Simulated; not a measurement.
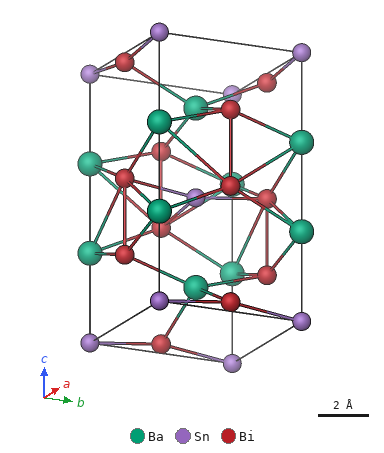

Ball-and-stick representation of a periodic structure, projected from a general direction. Thin lines show the conventional unit cell, with boundary atoms drawn in all their periodic places. Cell: a = 6.366 Å, b = 6.366 Å, c = 11.313 Å, α = 90.00°, β = 90.00°, γ = 90.00°.

Summary of the structure:

- It has the composition Ba$_{2}$SnBi$_{3}$.
- It is body-centred tetragonal, space group I-4m2 (No. 119).
- One cell contains 4 Ba, 2 Sn, 6 Bi, 12 atoms in all.
- About every Sn there are four Bi in a distorted square planar arrangement at about 3.2 Å. Bi takes two kinds of site: 2d with four Ba and two Bi (about 3.3 Å to Ba, 3.2 Å to Bi); 4f with four Ba, two Sn and one Bi (about 3.5 to 3.9 Å to Ba, 3.2 Å to Sn, 3.2 Å to Bi).
- The bonds build a three-dimensional framework.

The initial geometry was a structure listed in the Materials Project, with elements exchanged, so it need not be a known form of the compound. Cell shown after relaxation with DFT PBEsol, scalar-relativistic, plane waves, PAW.

Cost: the PBEsol cell relaxation behind this (6 atoms in its input) took 5.1 min on one thread of Intel Xeon 6975P-C (Granite Rapids), with a peak memory of 0.82 GiB. The host was shared with other jobs. The program was a development build.
